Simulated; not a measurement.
# Ionisation of Zn⁺: one atom, several choices of exchange strength α

How much does the choice of exchange strength α matter for taking an electron from Zn⁺? Both Zn⁺ ([Ar] 3d10 4s1) and Zn²⁺ ([Ar] 3d10) are run for each choice.

Program: a radial shooting solver on a logarithmic mesh, Libxc functionals. Level of theory: scalar-relativistic Kohn-Sham, spin-polarised, spherical densities, finite nucleus; open shells are filled with parallel spins first. These are calculated values, not measurements, unless marked.

### Step 1. The system

| Quantity | Value |
| --- | --- |
| element | zinc (Z = 30) |
| charge | +1 |
| electrons | 29 |
| configuration | [Ar] 3d10 4s1 |
| ion | Zn²⁺, [Ar] 3d10 |
| choices | α = 0.595; α = 0.667; α = 0.728; α = 0.766; α = 0.992; α = 1.013; α = 1.016 |

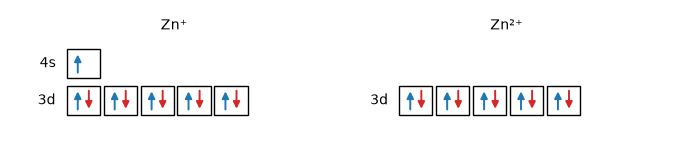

The shells outside the core, filled by Hund's rule for the drawing.

### Step 2. α = 0.595: Zn⁺

The run's settings:

```text
Z 30
configuration [Ar] 3d10 4s1
relativity scalar-relativistic
functional xalpha 0.595
spin polarised
nucleus finite rms 3.9283 fm
c 137.035999084
```

### Step 3. α = 0.595: Zn²⁺

Input: that of step 2 with these lines changed.

```diff
@@ -1,3 +1,3 @@
 Z 30
-configuration [Ar] 3d10 4s1
+configuration [Ar] 3d10
 relativity scalar-relativistic
```

### Step 4. α = 0.667: Zn⁺

The run's settings:

```text
Z 30
configuration [Ar] 3d10 4s1
relativity scalar-relativistic
functional xalpha 0.667
spin polarised
nucleus finite rms 3.9283 fm
c 137.035999084
```

### Step 5. α = 0.667: Zn²⁺

Input: that of step 4 with these lines changed.

```diff
@@ -1,3 +1,3 @@
 Z 30
-configuration [Ar] 3d10 4s1
+configuration [Ar] 3d10
 relativity scalar-relativistic
```

### Step 6. α = 0.728: Zn⁺

The run's settings:

```text
Z 30
configuration [Ar] 3d10 4s1
relativity scalar-relativistic
functional xalpha 0.728
spin polarised
nucleus finite rms 3.9283 fm
c 137.035999084
```

### Step 7. α = 0.728: Zn²⁺

Input: that of step 6 with these lines changed.

```diff
@@ -1,3 +1,3 @@
 Z 30
-configuration [Ar] 3d10 4s1
+configuration [Ar] 3d10
 relativity scalar-relativistic
```

### Step 8. α = 0.766: Zn⁺

The run's settings:

```text
Z 30
configuration [Ar] 3d10 4s1
relativity scalar-relativistic
functional xalpha 0.766
spin polarised
nucleus finite rms 3.9283 fm
c 137.035999084
```

### Step 9. α = 0.766: Zn²⁺

Input: that of step 8 with these lines changed.

```diff
@@ -1,3 +1,3 @@
 Z 30
-configuration [Ar] 3d10 4s1
+configuration [Ar] 3d10
 relativity scalar-relativistic
```

### Step 10. α = 0.992: Zn⁺

The run's settings:

```text
Z 30
configuration [Ar] 3d10 4s1
relativity scalar-relativistic
functional xalpha 0.992
spin polarised
nucleus finite rms 3.9283 fm
c 137.035999084
```

### Step 11. α = 0.992: Zn²⁺

Input: that of step 10 with these lines changed.

```diff
@@ -1,3 +1,3 @@
 Z 30
-configuration [Ar] 3d10 4s1
+configuration [Ar] 3d10
 relativity scalar-relativistic
```

### Step 12. α = 1.013: Zn⁺

The run's settings:

```text
Z 30
configuration [Ar] 3d10 4s1
relativity scalar-relativistic
functional xalpha 1.013
spin polarised
nucleus finite rms 3.9283 fm
c 137.035999084
```

### Step 13. α = 1.013: Zn²⁺

Input: that of step 12 with these lines changed.

```diff
@@ -1,3 +1,3 @@
 Z 30
-configuration [Ar] 3d10 4s1
+configuration [Ar] 3d10
 relativity scalar-relativistic
```

### Step 14. α = 1.016: Zn⁺

The run's settings:

```text
Z 30
configuration [Ar] 3d10 4s1
relativity scalar-relativistic
functional xalpha 1.016
spin polarised
nucleus finite rms 3.9283 fm
c 137.035999084
```

### Step 15. α = 1.016: Zn²⁺

Input: that of step 14 with these lines changed.

```diff
@@ -1,3 +1,3 @@
 Z 30
-configuration [Ar] 3d10 4s1
+configuration [Ar] 3d10
 relativity scalar-relativistic
```

**Question.** What will these runs give? Wanted: for each run, exchange strength α; E(Zn⁺); Δ-SCF; −ε(HOMO); <r> HOMO; error.

As calculated:

| exchange strength α | E(Zn⁺) (hartree) | Δ-SCF (eV) | −ε(HOMO) (eV) | <r> HOMO (bohr) | error (eV) |
| --- | --- | --- | --- | --- | --- |
| α = 0.595 | -1783.26343 | 17.456 | 13.281 | 2.444 | -0.51 |
| α = 0.667 | -1790.37035 | 18.082 | 13.934 | 2.407 | +0.12 |
| α = 0.728 | -1796.41519 | 18.620 | 14.499 | 2.377 | +0.66 |
| α = 0.766 | -1800.19181 | 18.958 | 14.857 | 2.359 | +0.99 |
| α = 0.992 | -1822.82627 | 21.021 | 17.062 | 2.256 | +3.06 |
| α = 1.013 | -1824.94451 | 21.217 | 17.274 | 2.247 | +3.25 |
| α = 1.016 | -1825.24732 | 21.245 | 17.305 | 2.246 | +3.28 |

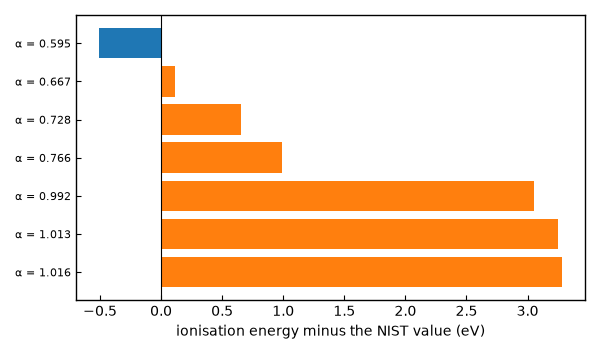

Each choice against the tabulated value.

What this shows: The NIST Atomic Spectra Database lists 17.964 eV (measured). Nearest is α = 0.667 (+0.12 eV off), farthest α = 1.016 (+3.28 eV). The ionisation energies span 3.79 eV, the total energies of Zn⁺ 1142 eV: most of the change in the total cancels in the difference. α = 2/3 is LDA exchange; there is no correlation term. The tabulated value is met near α = 0.65.

**Sources of the measured values.**

From NIST Atomic Spectra Database: ionisation energy of Zn⁺ 17.9644 eV.

Time and hardware: 14 timed runs behind this took 0.11 to 0.14 s of wall time each (median 0.12 s), on one thread (processor not recorded).
